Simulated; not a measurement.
**LiCl: a two-dimensional strain map**

Aim: for LiCl, map the energy over biaxial and axial strain.

Computed with an electronic-structure code (DFT LDA, scalar-relativistic, plane waves, PAW, unless a step's input says otherwise).

1 further run of the same task is left out (it didn't finish).

### Step 1. The starting structure

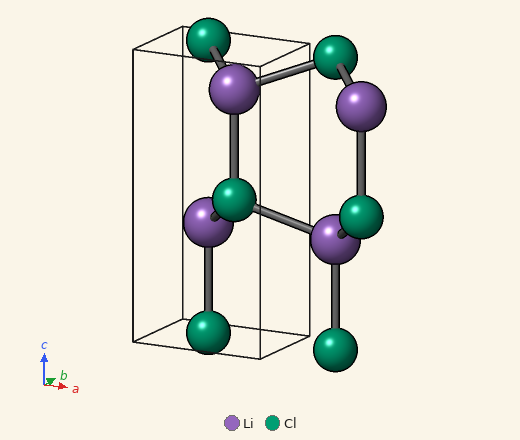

Start, viewed slightly off an axis; lithium purple, chlorine teal. 2×1×1 cells are drawn. Atoms on the faces are drawn again on the opposite ones.

As a file:

```
CELL_PARAMETERS angstrom
3.92488 0.00000 0.00000
-1.96244 3.39905 0.00000
0.00000 0.00000 6.35716
ATOMIC_POSITIONS crystal
Li 0.66667 0.33333 0.87602
Li 0.33333 0.66667 0.37602
Cl 0.66667 0.33333 0.49898
Cl 0.33333 0.66667 0.99898
```

It goes back to an entry of the Materials Project, which need not be the stable form.

The cell is taken as given, not relaxed at this level.

### Step 2. The reference cell

Reference values: F = -2498.7286 eV; pressure -2.73 GPa; largest force 0.016 eV/Å; gap on the mesh 5.52 eV. It was computed beforehand with the settings of the runs below.

### Step 3. Setting up a two-dimensional strain map

The cell is strained by p along both x and y and by q along z, with fractional coordinates fixed.

### Step 4. Point p = -0.050, q = -0.050

File input.yaml:

```yaml
crystal:
  lattice:
    - [3.7286380979, 0.0, 0.0]
    - [-1.864319049, 3.2290953143, 0.0]
    - [0.0, 0.0, 6.03930295]
  atoms:
    - { symbol: Li, position: [0.6666666667, 0.3333333333, 0.876017] }
    - { symbol: Li, position: [0.3333333333, 0.6666666667, 0.376017] }
    - { symbol: Cl, position: [0.6666666667, 0.3333333333, 0.498984] }
    - { symbol: Cl, position: [0.3333333333, 0.6666666667, 0.998984] }
basis:
  ecutwfc: 420
kpoints:
  mp_grid: { grid: [9, 9, 4] }
hamiltonian:
  xc: lda
scf:
  occupations: { method: gaussian, width: 0.05 }
output:
  forces: true
  stress: true
  eigenvalues: true
  write_density: true
  write_potential: true
  elf: true
  volumetric_format: npy
```

The run is started by

```sh
dft run input.yaml --threads 1 --pin off --max-ram 1228MiB --backend cpu --events-out ev --progress --plain --runs-dir out
```

Log, shortened:

```text
Warning: RAYON_NUM_THREADS=1 ignored (pool sized by the plan → 1); use --threads N
[...]
Pseudopotentials: kind: paw
Pseudopotential: Li, paw, valence charge 3, recommended cutoff 420 eV (normal), Li.paw
Pseudopotential: Cl, paw, valence charge 7, recommended cutoff 420 eV (normal), Cl.paw
Functional definition: SPW92
[...]
Crystal: 4 atoms, lattice volume = 72.714 Å³
Basis set: ecut = 420 eV, 1389 PW (Γ)
Bands: 14, of which v1, the nominal top of the filled ones, is band 10 counted from 1 (9 counted from 0)
Symmetry: 12 space group operations
Space group: P63mc (ITA 186), of the structure as read, at distance tolerance 4.2e-5 Å
k-points: 36 of 324 (time reversal used)
[...]
SCF converged after 6 iterations
Free energy (F): -2498.805807 eV
[...]
E sigma→0 (E₀):  -2498.805807 eV
Fermi energy:    3.459720 eV
[...]
--- Forces (eV/Å), atoms counted from 1 ---
  atom   1  Li     0.00000000     0.00000000     0.02087949
  atom   2  Li    -0.00000000    -0.00000000     0.02087949
  atom   3  Cl    -0.00000000    -0.00000000    -0.02087295
  atom   4  Cl     0.00000000     0.00000000    -0.02087295
[...]
--- Stress (GPa, compression-positive) ---
        1.284487       0.000000       0.000000
        0.000000       1.284487      -0.000000
        0.000000      -0.000000       1.130014
  P = ⅓ Tr σ = 1.2330 GPa (12.330 kbar)
--- Band table (eV; the first three rows and the last of 36) ---
  k-point 0: bands = ["-41.1657", "-41.1622", "-12.5667", "-12.1471", "-2.1464", "-0.0022", "-0.0022", "0.4047", "0.4047", "0.4282", "6.4912", "8.6883", "10.2101", "10.2101"]
[...]
```

Wall time 8.5 s (1 thread of an Arm CPU, shared host); peak memory 0.34 GiB.

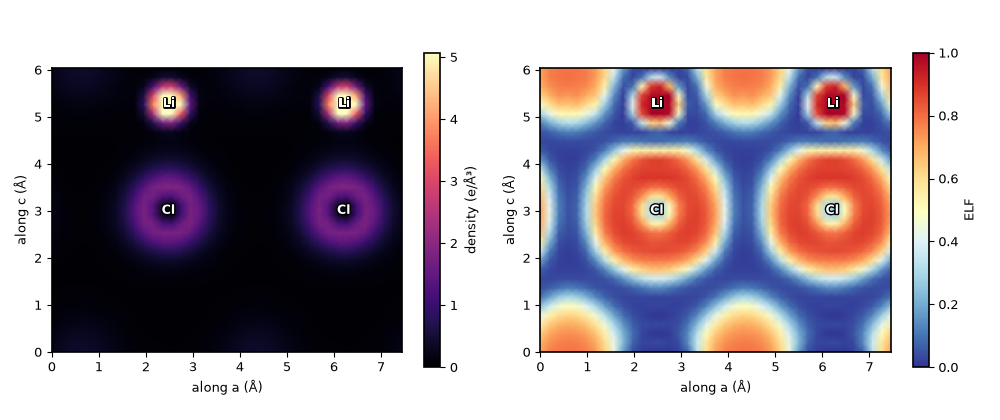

Density (left) and ELF (right) in a lattice plane of the grid's cell (edges 3.73 and 6.04 Å, at 0.333 of the third edge), which holds Li and Cl. Only atoms in the plane are labelled; the density scale stops at 5.07 e/Å³. Both are smooth fields of the valence electrons: close to the nuclei they are not physical.

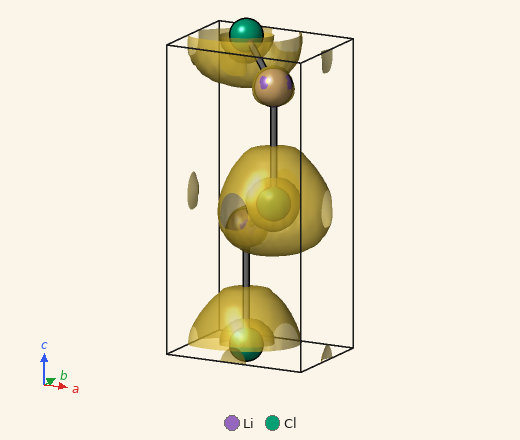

Surface of ELF = 0.81, drawn in one cell.

Outside the cores ELF peaks at 0.90 in the shell around Cl, 0.8 Å from Cl; 0.87 on the Cl–Li line, 1.1 Å from Cl.

### Step 5. Point p = -0.050, q = 0.000

Edit input.yaml of step 4 so:

```diff
@@ -4,3 +4,3 @@
     - [-1.864319049, 3.2290953143, 0.0]
-    - [0.0, 0.0, 6.03930295]
+    - [0.0, 0.0, 6.357161]
   atoms:
@@ -22,5 +22 @@
   eigenvalues: true
-  write_density: true
-  write_potential: true
-  elf: true
-  volumetric_format: npy
```

The run is started by

```sh
dft run input.yaml --threads 1 --pin off --max-ram 1228MiB --backend cpu --events-out ev --progress --plain --runs-dir out
```

Log, shortened:

```text
Warning: RAYON_NUM_THREADS=1 ignored (pool sized by the plan → 1); use --threads N
[...]
[... 4 set-up lines as earlier in the session ...]
[...]
Crystal: 4 atoms, lattice volume = 76.541 Å³
Basis set: ecut = 420 eV, 1509 PW (Γ)
[...]
  atom   4  Cl     0.00000000     0.00000000     0.13215406
[...]
--- Stress (GPa, compression-positive) ---
        0.562066       0.000000      -0.000000
        0.000000       0.562066      -0.000000
       -0.000000      -0.000000      -1.985409
  P = ⅓ Tr σ = -0.2871 GPa (-2.871 kbar)
--- Band table (eV; the first three rows and the last of 36) ---
  k-point 0: bands = ["-41.6378", "-41.6357", "-12.8191", "-12.5009", "-2.3220", "-0.2377", "-0.2377", "-0.0459", "0.0625", "0.0625", "5.8799", "8.2269", "9.7209", "9.9763"]
[...]
```

It took 6.2 s on 1 thread of an Arm CPU, shared host; peak memory 0.34 GiB.

### Step 6. Point p = -0.050, q = 0.050

Edit input.yaml of step 5 so:

```diff
@@ -4,3 +4,3 @@
     - [-1.864319049, 3.2290953143, 0.0]
-    - [0.0, 0.0, 6.357161]
+    - [0.0, 0.0, 6.67501905]
   atoms:
```

The run is started by

```sh
dft run input.yaml --threads 1 --pin off --max-ram 1228MiB --backend cpu --events-out ev --progress --plain --runs-dir out
```

Log, shortened:

```text
[...]
SCF converged after 6 iterations
Free energy (F): -2498.721260 eV
[...]
E sigma→0 (E₀):  -2498.721260 eV
Fermi energy:    2.536068 eV
[...]
--- Forces (eV/Å), atoms counted from 1 ---
  atom   1  Li     0.00000000     0.00000000    -0.16735891
  atom   2  Li     0.00000000    -0.00000000    -0.16735891
  atom   3  Cl    -0.00000000    -0.00000000     0.16734483
  atom   4  Cl     0.00000000     0.00000000     0.16734483
[...]
--- Stress (GPa, compression-positive) ---
       -0.021060       0.000000      -0.000000
        0.000000      -0.021060       0.000000
       -0.000000      -0.000000      -3.797225
  P = ⅓ Tr σ = -1.2798 GPa (-12.798 kbar)
--- Band table (eV; the first three rows and the last of 36) ---
  k-point 0: bands = ["-42.0751", "-42.0738", "-13.0477", "-12.8077", "-2.4712", "-0.4713", "-0.4520", "-0.4520", "-0.2309", "-0.2309", "5.3027", "7.8061", "9.0388", "9.7704"]
[...]
```

It took 6.5 s on 1 thread of an Arm CPU, shared host; peak memory 0.35 GiB.

### Step 7. A run with other settings

Edit input.yaml of step 6 so:

```diff
@@ -17,6 +17,8 @@
 scf:
-  occupations: { method: gaussian, width: 0.05 }
+  occupations: { method: fermi_dirac, width: 0.3 }
+  n_extra_bands: 0
+  max_iter: 60
 output:
   forces: true
+  eigenvalues: true
   stress: true
-  eigenvalues: true
```

The run is started by

```sh
dft run input.yaml --threads 1 --pin off --max-ram 1228MiB --backend cpu --events-out ev --progress --plain --runs-dir out
```

Log:

```text
Error: inconsistent input (scf.n_extra_bands, scf.occupations.method): n_bands = 10 leaves no empty band above the 10 bands per channel that the deck's 20 electrons occupy, and the occupations search for the Fermi level (a smearing at a finite width, or tetrahedra): a level found among occupied bands alone can fill a metal as an insulator; raise scf.n_extra_bands until at least 11 bands are solved (omitted, it auto-derives to 16) (see scf.n_extra_bands in the input reference)
```

It took 0.11 s on 1 thread, shared host; peak memory 0.08 GiB.

### Step 8. Diagnosis

Nothing was computed: the input was turned down at the start. The line that matters: «inconsistent input (scf.n_extra_bands, scf.occupations.method): n_bands = 10 leaves no empty band above the 10 bands per channel that the deck's 20 electrons occupy ...»

The suspect setting: scf.occupations.method is fermi_dirac; scf.occupations.width is 0.3; scf.n_extra_bands is 0. Too few bands are solved: occupations with a smearing or a moment need empty bands above the filled ones.

The cure: delete scf.n_extra_bands (the default then holds) and set scf.occupations.method to gaussian and scf.occupations.width to 0.05.

### Step 9. p = 0.000, q = -0.050

Edit input.yaml of step 6 so:

```diff
@@ -2,5 +2,5 @@
   lattice:
-    - [3.7286380979, 0.0, 0.0]
-    - [-1.864319049, 3.2290953143, 0.0]
-    - [0.0, 0.0, 6.67501905]
+    - [3.9248822083, 0.0, 0.0]
+    - [-1.9624411042, 3.3990476993, 0.0]
+    - [0.0, 0.0, 6.03930295]
   atoms:
```

The run is started by

```sh
dft run input.yaml --threads 1 --pin off --max-ram 1228MiB --backend cpu --events-out ev --progress --plain --runs-dir out
```

Log, shortened:

```text
[...]
SCF converged after 6 iterations
Free energy (F): -2498.771617 eV
[...]
E sigma→0 (E₀):  -2498.771617 eV
Fermi energy:    2.544317 eV
[...]
--- Forces (eV/Å), atoms counted from 1 ---
  atom   1  Li    -0.00000000    -0.00000000     0.18352478
  atom   2  Li     0.00000000     0.00000000     0.18352478
  atom   3  Cl     0.00000000     0.00000000    -0.18353009
  atom   4  Cl    -0.00000000    -0.00000000    -0.18353009
[...]
--- Stress (GPa, compression-positive) ---
       -2.281845      -0.000000      -0.000000
       -0.000000      -2.281845      -0.000000
       -0.000000      -0.000000      -0.177370
  P = ⅓ Tr σ = -1.5804 GPa (-15.804 kbar)
--- Band table (eV; the first three rows and the last of 36) ---
  k-point 0: bands = ["-42.1040", "-42.1014", "-13.0648", "-12.6848", "-2.5551", "-0.7938", "-0.7938", "-0.3738", "-0.3738", "-0.2675", "5.3561", "7.5707", "9.2016", "9.2016"]
[...]
```

It took 6.5 s on 1 thread of an Arm CPU, shared host; peak memory 0.35 GiB.

### Step 10. Changed: dr2_threshold 1.0e-06

Edit input.yaml of step 9 so:

```diff
@@ -18,5 +18,6 @@
   occupations: { method: gaussian, width: 0.05 }
+  convergence: { dr2_threshold: 1.0e-06 }
 output:
   forces: true
+  eigenvalues: true
   stress: true
-  eigenvalues: true
```

The run is started by

```sh
dft run input.yaml --threads 1 --pin off --max-ram 1228MiB --backend cpu --events-out ev --progress --plain --runs-dir out
```

Log, shortened:

```text
Warning: scf.convergence.dr2_threshold = 1e-6 eV is looser than this run's default, which is 1e-7 eV or tighter. The error in the forces grows as the threshold's square root, so leave the key out unless less accurate forces are enough
Warning: output.stress: scf.convergence.dr2_threshold = 1e-6 eV is looser than the 4e-10 eV advised for a printed stress (1e-10 eV for each atom of the cell: 4). What an SCF threshold leaves in a stress goes as its square root, and in the free energy as the threshold itself, and one [...]
Warning: RAYON_NUM_THREADS=1 ignored (pool sized by the plan → 1); use --threads N
[...]
[... 1 set-up line as earlier in the session ...]
[...]
Free energy (F): -2498.771617 eV
[...]
E sigma→0 (E₀):  -2498.771617 eV
Fermi energy:    2.544317 eV
[...]
--- Forces (eV/Å), atoms counted from 1 ---
  atom   1  Li    -0.00000000    -0.00000000     0.18352513
  atom   2  Li     0.00000000     0.00000000     0.18352513
  atom   3  Cl     0.00000000     0.00000000    -0.18352989
  atom   4  Cl    -0.00000000    -0.00000000    -0.18352989
[...]
--- Stress (GPa, compression-positive) ---
       -2.281865      -0.000000      -0.000000
       -0.000000      -2.281865      -0.000000
       -0.000000      -0.000000      -0.177373
  P = ⅓ Tr σ = -1.5804 GPa (-15.804 kbar)
--- Band table (eV; the first three rows and the last of 36) ---
  k-point 0: bands = ["-42.1040", "-42.1014", "-13.0648", "-12.6848", "-2.5551", "-0.7938", "-0.7938", "-0.3738", "-0.3738", "-0.2675", "5.3561", "7.5707", "9.2016", "9.2016"]
[...]
```

Run time: 6.7 s. Hardware: 1 thread of an Arm CPU, shared host; peak memory 0.35 GiB.

```tsv
run	ending	energy change	pressure (GPa)	gap (eV)	force (eV/Å)	cycles	time
step 9	converged	0	-1.6	5.62	0.18	6	6.5 s
variant	converged	0.0 meV/atom	-1.6	5.62	0.18	6	6.7 s
```

Energy and cycle count are those of the reference, so the change (convergence setting) left the result and the number of cycles as they were.

### Step 11. Point p = 0.000, q = 0.050

Edit input.yaml of step 9 so:

```diff
@@ -4,3 +4,3 @@
     - [-1.9624411042, 3.3990476993, 0.0]
-    - [0.0, 0.0, 6.03930295]
+    - [0.0, 0.0, 6.67501905]
   atoms:
```

The run is started by

```sh
dft run input.yaml --threads 1 --pin off --max-ram 1228MiB --backend cpu --events-out ev --progress --plain --runs-dir out
```

Log, shortened:

```text
[...]
SCF converged after 6 iterations
Free energy (F): -2498.631584 eV
[...]
E sigma→0 (E₀):  -2498.631584 eV
Fermi energy:    1.708581 eV
[...]
--- Forces (eV/Å), atoms counted from 1 ---
  atom   1  Li    -0.00000000    -0.00000000    -0.03319459
  atom   2  Li     0.00000000     0.00000000    -0.03319459
  atom   3  Cl     0.00000000     0.00000000     0.03318529
  atom   4  Cl    -0.00000000    -0.00000000     0.03318529
[...]
--- Stress (GPa, compression-positive) ---
       -2.956975       0.000000      -0.000000
        0.000000      -2.956975      -0.000000
       -0.000000      -0.000000      -4.343898
  P = ⅓ Tr σ = -3.4193 GPa (-34.193 kbar)
--- Band table (eV; the first three rows and the last of 36) ---
  k-point 0: bands = ["-42.9711", "-42.9701", "-13.4889", "-13.2695", "-2.8396", "-1.1890", "-1.1890", "-1.0307", "-0.9553", "-0.9553", "4.3721", "6.7360", "8.5772", "8.7836"]
[...]
```

It took 6.7 s on 1 thread of an Arm CPU, shared host; peak memory 0.35 GiB.

### Step 12. Variant: occupations.method tetrahedron, scf.algorithm density_mixing, width left out

Edit input.yaml of step 11 so:

```diff
@@ -17,6 +17,7 @@
 scf:
-  occupations: { method: gaussian, width: 0.05 }
+  occupations: { method: tetrahedron }
+  algorithm: density_mixing
 output:
   forces: true
+  eigenvalues: true
   stress: true
-  eigenvalues: true
```

The run is started by

```sh
dft run input.yaml --threads 1 --pin off --max-ram 1228MiB --backend cpu --events-out ev --progress --plain --runs-dir out
```

Log, shortened:

```text
Warning: output.forces, output.stress, relax.cell or npt_langevin: where a Kohn–Sham band that disperses or a degenerate level is filled in part under the method tetrahedron, the forces or the stress that this run publishes need not agree with its energy (scf.occupations.method in the [...]
Warning: RAYON_NUM_THREADS=1 ignored (pool sized by the plan → 1); use --threads N
[...]
[... 3 set-up lines as earlier in the session ...]
[...]
  atom   1  Li    -0.00000000    -0.00000000    -0.03319482
  atom   2  Li     0.00000000     0.00000000    -0.03319482
  atom   3  Cl     0.00000000     0.00000000     0.03318534
  atom   4  Cl     0.00000000    -0.00000000     0.03318534
[...]
--- Stress (GPa, compression-positive) ---
       -2.956958       0.000000      -0.000000
        0.000000      -2.956958      -0.000000
       -0.000000      -0.000000      -4.343883
  P = ⅓ Tr σ = -3.4193 GPa (-34.193 kbar)
--- Band table (eV; the first three rows and the last of 36) ---
  k-point 0: bands = ["-42.9710", "-42.9701", "-13.4889", "-13.2695", "-2.8396", "-1.1890", "-1.1890", "-1.0307", "-0.9553", "-0.9553", "4.3721", "6.7360", "8.5772", "8.7836"]
[...]
```

It took 6.7 s on 1 thread of an Arm CPU, shared host; peak memory 0.35 GiB.

```tsv
run	ending	energy change	pressure (GPa)	gap (eV)	force (eV/Å)	cycles	time
step 11	converged	0	-3.4	5.33	0.03	6	6.7 s
variant	converged	0.0 meV/atom (σ→0)	-3.4	5.33	0.03	6	6.7 s
```

The changed input (smearing and solver) leaves the energy the same to the digits printed.

### Step 13. Point p = 0.050, q = -0.050

Edit input.yaml of step 11 so:

```diff
@@ -2,5 +2,5 @@
   lattice:
-    - [3.9248822083, 0.0, 0.0]
-    - [-1.9624411042, 3.3990476993, 0.0]
-    - [0.0, 0.0, 6.67501905]
+    - [4.1211263187, 0.0, 0.0]
+    - [-2.0605631594, 3.5690000842, 0.0]
+    - [0.0, 0.0, 6.03930295]
   atoms:
@@ -22 +22,5 @@
   eigenvalues: true
+  write_density: true
+  write_potential: true
+  elf: true
+  volumetric_format: npy
```

The run is started by

```sh
dft run input.yaml --threads 1 --pin off --max-ram 1228MiB --backend cpu --events-out ev --progress --plain --runs-dir out
```

Log, shortened:

```text
Warning: RAYON_NUM_THREADS=1 ignored (pool sized by the plan → 1); use --threads N
[...]
[... 4 set-up lines as earlier in the session ...]
[...]
Crystal: 4 atoms, lattice volume = 88.828 Å³
Basis set: ecut = 420 eV, 1713 PW (Γ)
[...]
  atom   4  Cl     0.00000000    -0.00000000    -0.25023484
[...]
--- Stress (GPa, compression-positive) ---
       -4.116077       0.000000       0.000000
        0.000000      -4.116077      -0.000000
        0.000000       0.000000      -1.072720
  P = ⅓ Tr σ = -3.1016 GPa (-31.016 kbar)
--- Band table (eV; the first three rows and the last of 36) ---
  k-point 0: bands = ["-42.9512", "-42.9494", "-13.4896", "-13.1501", "-2.8986", "-1.4333", "-1.4333", "-1.0044", "-1.0044", "-0.8792", "4.3971", "6.6521", "8.3318", "8.3318"]
[...]
```

It took 10 s on 1 thread of an Arm CPU, shared host; peak memory 0.35 GiB.

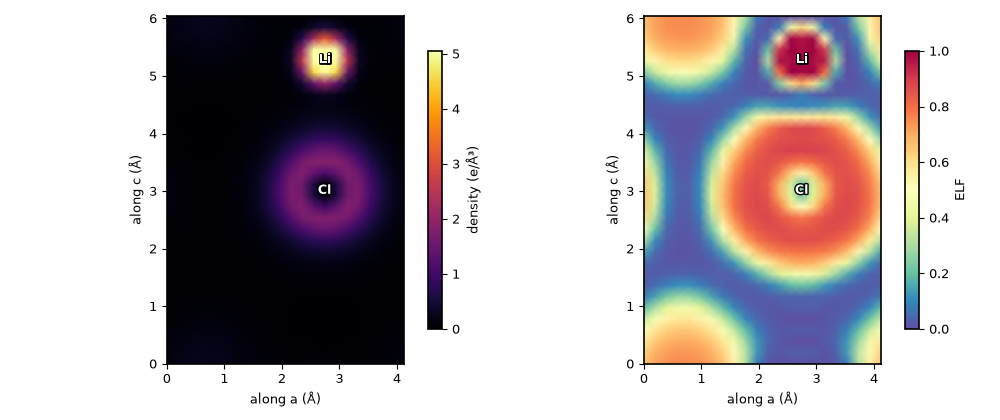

Density (left) and ELF (right) in a lattice plane of the grid's cell (edges 4.12 and 6.04 Å, at 0.333 of the third edge), which holds Li and Cl. Only atoms in the plane are labelled; the density scale stops at 5.05 e/Å³. Both are smooth fields of the valence electrons: close to the nuclei they are not physical.

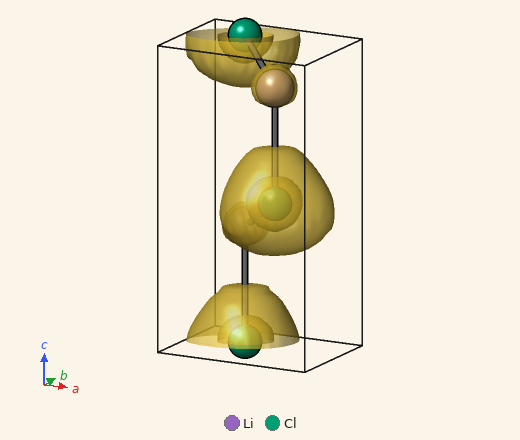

Surface of ELF = 0.82, drawn in one cell.

Outside the cores ELF peaks at 0.90 in the shell around Cl, 0.7 Å from Cl; 0.88 on the Cl–Li line, 1.1 Å from Cl.

### Step 14. Changing settings: ecutrho_ratio 8

Edit input.yaml of step 13 so:

```diff
@@ -12,2 +12,3 @@
   ecutwfc: 420
+  ecutrho_ratio: 8
 kpoints:
@@ -20,7 +21,3 @@
   forces: true
+  eigenvalues: true
   stress: true
-  eigenvalues: true
-  write_density: true
-  write_potential: true
-  elf: true
-  volumetric_format: npy
```

The run is started by

```sh
dft run input.yaml --threads 1 --pin off --max-ram 1228MiB --backend cpu --events-out ev --progress --plain --runs-dir out
```

Log, shortened:

```text
Warning: RAYON_NUM_THREADS=1 ignored (pool sized by the plan → 1); use --threads N
[...]
[... 4 set-up lines as earlier in the session ...]
[...]
Crystal: 4 atoms, lattice volume = 88.828 Å³
Basis set: ecut = 420 eV, 1713 PW (Γ)
[...]
  atom   4  Cl     0.00000000    -0.00000000    -0.25023520
[...]
--- Stress (GPa, compression-positive) ---
       -4.116074       0.000000       0.000000
        0.000000      -4.116074       0.000000
        0.000000       0.000000      -1.072717
  P = ⅓ Tr σ = -3.1016 GPa (-31.016 kbar)
--- Band table (eV; the first three rows and the last of 36) ---
  k-point 0: bands = ["-42.9512", "-42.9494", "-13.4896", "-13.1501", "-2.8986", "-1.4333", "-1.4333", "-1.0044", "-1.0044", "-0.8792", "4.3971", "6.6521", "8.3318", "8.3318"]
[...]
```

Run time: 7.1 s. Hardware: 1 thread of an Arm CPU, shared host; peak memory 0.39 GiB.

```tsv
run	ending	energy change	pressure (GPa)	gap (eV)	force (eV/Å)	cycles	time
step 13	converged	0	-3.1	5.28	0.25	6	10 s
variant	converged	0.0 meV/atom	-3.1	5.28	0.25	6	7.1 s
```

The changed keys (ecutrho_ratio) make no visible difference here (energy 0.0 meV/atom).

### Step 15. At p = 0.050, q = 0.000

Edit input.yaml of step 13 so:

```diff
@@ -4,3 +4,3 @@
     - [-2.0605631594, 3.5690000842, 0.0]
-    - [0.0, 0.0, 6.03930295]
+    - [0.0, 0.0, 6.357161]
   atoms:
@@ -22,5 +22 @@
   eigenvalues: true
-  write_density: true
-  write_potential: true
-  elf: true
-  volumetric_format: npy
```

The run is started by

```sh
dft run input.yaml --threads 1 --pin off --max-ram 1228MiB --backend cpu --events-out ev --progress --plain --runs-dir out
```

Log, shortened:

```text
Warning: RAYON_NUM_THREADS=1 ignored (pool sized by the plan → 1); use --threads N
[...]
[... 4 set-up lines as earlier in the session ...]
[...]
Crystal: 4 atoms, lattice volume = 93.503 Å³
Basis set: ecut = 420 eV, 1797 PW (Γ)
[...]
  atom   4  Cl    -0.00000000    -0.00000000    -0.07083639
[...]
--- Stress (GPa, compression-positive) ---
       -4.320684      -0.000000      -0.000000
       -0.000000      -4.320684       0.000000
       -0.000000       0.000000      -3.347573
  P = ⅓ Tr σ = -3.9963 GPa (-39.963 kbar)
--- Band table (eV; the first three rows and the last of 36) ---
  k-point 0: bands = ["-43.3829", "-43.3818", "-13.6856", "-13.4256", "-3.0338", "-1.6134", "-1.6134", "-1.2893", "-1.2893", "-1.2143", "3.9599", "6.2330", "8.1171", "8.1171"]
[...]
```

Run time: 7.2 s. Hardware: 1 thread of an Arm CPU, shared host; peak memory 0.36 GiB.

(Continued in part 2 of 2.)
